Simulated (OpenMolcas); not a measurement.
# PBE0/def2-TZVPP run of SiH3Cl (chlorosilane)

Aim: the vertical singlet–triplet gap of SiH3Cl (chlorosilane) at PBE0/def2-TZVPP, from 2 runs. 

The results are computed with OpenMolcas 26.06.

**The experiment to reproduce.**

From NIST CCCBDB, for the gas: dipole moment 1.31 D.

How close the calculation comes is told below.

## (1) Starting point

SiH3Cl has 5 atoms, charge 0, and is taken as a singlet. SMILES: `[SiH3]Cl`. The coordinates come from a PBE0-D4/def2-TZVP relaxation.

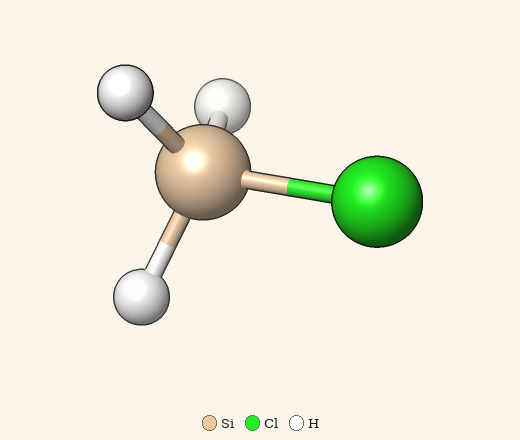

The structure, seen from a chosen angle (silicon light orange, chlorine green, hydrogen white).

## (2) Energy and forces at PBE0/def2-TZVPP

The input, coord.xyz:

```xyz
5

Si    -0.112000     0.018600    -0.030900
Cl     1.838300    -0.513500     0.329900
H     -0.950900    -0.488300     1.079100
H     -0.534700    -0.585700    -1.314900
H     -0.190800     1.495400    -0.104700
```

The input, job.inp:

```
&GATEWAY
  BasLib=$CurrDir
  Coord=coord.xyz
  Basis=def2-TZVPP
  Group=NoSym

&SEWARD
  GridInput
  Grid=Fine
  End of Grid

&SCF
  KSDFT=PBE0
  PrOrbitals=0

&ALASKA
```

The basis set def2-TZVPP is read from a file made from the Basis Set Exchange's data (not shown).

On the command line:

```sh
$ export MOLCAS_MEM=1860
$ pymolcas job.inp > job.log
```

What it wrote, cut to the lines that bear on the results:

```text
--- Start Module: gateway ---
[...]
--- Stop Module: gateway /rc=_RC_ALL_IS_WELL_ ---
[...]
      Basis functions          126
[...]
--- Start Module: scf ---
[...]
       Convergence after  10 Iterations
[...]
::    Total KS-DFT energy                            -751.2791938128
[...]
      Total spin, S                                     0.0000000000
[...]
      Total electronic charge=   34.000000
      Total            charge=   -0.000000
[...]
      Dipole Moment (debye):
      Origin of the operator (angstrom)=    0.9013   -0.2579    0.1566
                   X= -1.1983E+00               Y=  3.2693E-01               Z= -2.2195E-01           Total=  1.2617E+00
      Quadrupole Moment (debye*angstrom):
[...]
--- Stop Module: scf /rc=_RC_ALL_IS_WELL_ ---
[...]
--- Start Module: alaska ---
[...]
 *              Molecular gradients               *
 **************************************************
  Irreducible representation: a
 ------------------------------------------------------------------------------------------
                              X                       Y                       Z
 ------------------------------------------------------------------------------------------
  SI1               1.00681760581978E-04   -1.38155486233416E-05   -3.38954927983082E-05
  CL2              -1.10263776409880E-04    1.33289003203529E-05   -3.17200389154948E-05
  H3               -4.48693417518520E-05   -6.66306848333686E-05    1.25331730401523E-04
  H4               -1.51658188229931E-07   -5.36529140475750E-05   -6.97828118929600E-05
  H5                5.46030158157240E-05    1.20770247125979E-04    1.00666131813143E-05
 ------------------------------------------------------------------------------------------
--- Stop Module: alaska /rc=_RC_ALL_IS_WELL_ ---
[...]
```

Run time: 26 s. Hardware: 1 thread of Arm Neoverse V1, shared host; peak memory 0.85 GiB.

## (3) The triplet at the same level

coord.xyz is that of step 2.

The input, job.inp:

```
&GATEWAY
 BasLib=$CurrDir
 Coord=coord.xyz
 Basis=def2-TZVPP
 Group=NoSym

&SEWARD
 GridInput
 Grid=Fine
 End of Grid

&SCF
 UHF
 Spin=3
 KSDFT=PBE0
 PrOrbitals=0

&ALASKA
```

The basis set def2-TZVPP is read from a file made from the Basis Set Exchange's data (not shown).

On the command line:

```sh
$ export MOLCAS_MEM=1860
$ pymolcas job.inp > job.log
```

What it wrote, cut to the lines that bear on the results:

```text
--- Start Module: gateway ---
[...]
--- Stop Module: gateway /rc=_RC_ALL_IS_WELL_ ---
[...]
      Basis functions          126
[...]
--- Start Module: scf ---
[...]
       Convergence after  34 Iterations
[...]
::    Total KS-DFT energy                            -751.0203672520
[...]
      Total spin, S                                     1.0020407917
[...]
      Total electronic charge=   34.000000
      Total            charge=   -0.000000
[...]
      Dipole Moment (debye):
      Origin of the operator (angstrom)=    0.9013   -0.2579    0.1566
                   X=  1.0635E+00               Y= -5.3870E-01               Z=  6.2478E-01           Total=  1.3460E+00
      Quadrupole Moment (debye*angstrom):
[...]
--- Stop Module: scf /rc=_RC_ALL_IS_WELL_ ---
[...]
--- Start Module: alaska ---
[...]
 *              Molecular gradients               *
 **************************************************
  Irreducible representation: a
 ------------------------------------------------------------------------------------------
                              X                       Y                       Z
 ------------------------------------------------------------------------------------------
  SI1               6.49683975944679E-02   -3.28577201210440E-02    3.80543899004693E-02
  CL2              -7.64282424589151E-02    2.17081986703995E-02   -1.56617186910513E-02
  H3                9.93479169021949E-03    5.54514047131582E-03   -1.23537618191474E-02
  H4                1.65001333307346E-03    8.31638769627441E-03   -1.80111150117357E-03
  H5               -1.24960158885967E-04   -2.71200671692995E-03   -8.23779788907752E-03
 ------------------------------------------------------------------------------------------
--- Stop Module: alaska /rc=_RC_ALL_IS_WELL_ ---
[...]
```

Run time: 67 s. Hardware: 1 thread of Arm Neoverse V1, shared host; peak memory 0.84 GiB.

## (4) Outcome

Level: PBE0/def2-TZVPP.

| quantity | value |
| --- | --- |
| singlet: total energy | -751.27919 Eh |
| singlet: dipole moment | 1.26 D |
| singlet: HOMO energy | -9.03 eV |
| singlet: LUMO energy | -0.09 eV |
| singlet: HOMO–LUMO gap | 8.94 eV |
| singlet: largest force on an atom | 0.008 eV/Å |
| triplet: total energy | -751.02037 Eh |
| triplet: dipole moment | 1.35 D |
| triplet: HOMO energy (highest over α and β) | -2.39 eV |
| triplet: ⟨S²⟩ | 2.006 |
| triplet: largest force on an atom | 4.224 eV/Å |
| vertical energy of the triplet above the singlet | 7.043 eV |

What this shows: At this shape the triplet lies 7.04 eV (680 kJ/mol) above the singlet. Mulliken charges (singlet) run from -0.25 on Cl2 to +0.38 on Si1; they depend strongly on the basis. At PBE0/def2-TZVPP: Experiment gives 1.31 D for the dipole moment (NIST CCCBDB), so the computed value is 0.05 D (4 %) too low.
